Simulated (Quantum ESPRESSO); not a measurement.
Two runs for the Zn K edge of atom 2 in DyZn (P4/mmm). Run A: Quantum ESPRESSO XSpectra, LDA, excited-electron core hole (neutral cell), 8-atom cell with 6.2 Å between holes, 5×5×5 k points, dipole transitions, Lorentzian half width 0.4 eV, without spin-orbit coupling. Run B differs in one choice.

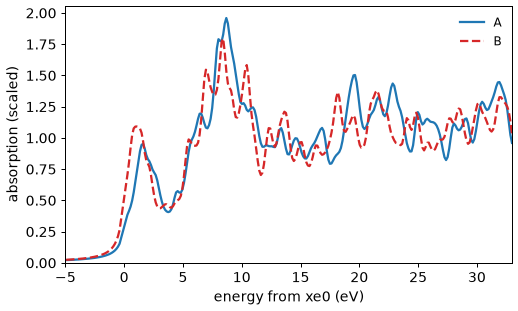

Energy from the energy zero of the input (xe0, at the border of filled and empty states); intensity scaled to a mean of 1 over the first 20 eV.

What was changed?
a) the plane-wave cutoff
b) the radius of the reconstruction
c) the broadening
d) the size of the supercell

(d): run B changes the supercell atoms from 8 to 2, and the k mesh follows the cell. Against the first run the r.m.s. difference is 19 %. The highest intensity below 24 eV goes from 8.7 eV (1.96) to 8.4 eV (1.80). Other settings could leave a like mark; this is the one that was changed.

Wall times in the study that this comes from, which may hold more runs than are used here (LDA, DyZn, cutoff 62 Ry), all on 4 MPI ranks of AMD EPYC 9R45 (Zen 5), shared host:

| program | run | atoms | k-mesh | core hole | wall time |
| --- | --- | --- | --- | --- | --- |
| Quantum ESPRESSO's pw.x | SCF | 2 | 8×8×8 | – | 5.1 s |
| Quantum ESPRESSO's pw.x | SCF | 8 | 5×5×5 | XCH | 32 s |
| Quantum ESPRESSO's xspectra.x | absorption spectrum | 8 | 5×5×5 | XCH | 2.9 min |
| Quantum ESPRESSO's pw.x | SCF (altered settings) | 2 | 7×7×7 | XCH | 4.3 s |
| Quantum ESPRESSO's xspectra.x | absorption spectrum (altered settings) | 2 | 7×7×7 | XCH | 25 s |

Each time is that of one step. Some steps read the files of earlier runs, which need not all be listed here.

[Hosts, paths, dates, database ids (printed as entryN), source tags and the programs' standing remarks are cut or masked in the printed files.]

[Lists of maxima count a maximum above −3 eV only where it reaches 4 % of the highest in the window and stands out from its surroundings by 2 % of it (1.5 % where it reaches 55 %); shoulders and weaker maxima are passed over, and of the rest the first, up to two pre-edge ones and the few strongest are named.]

[This study's Quantum ESPRESSO runs used version 7.5.]
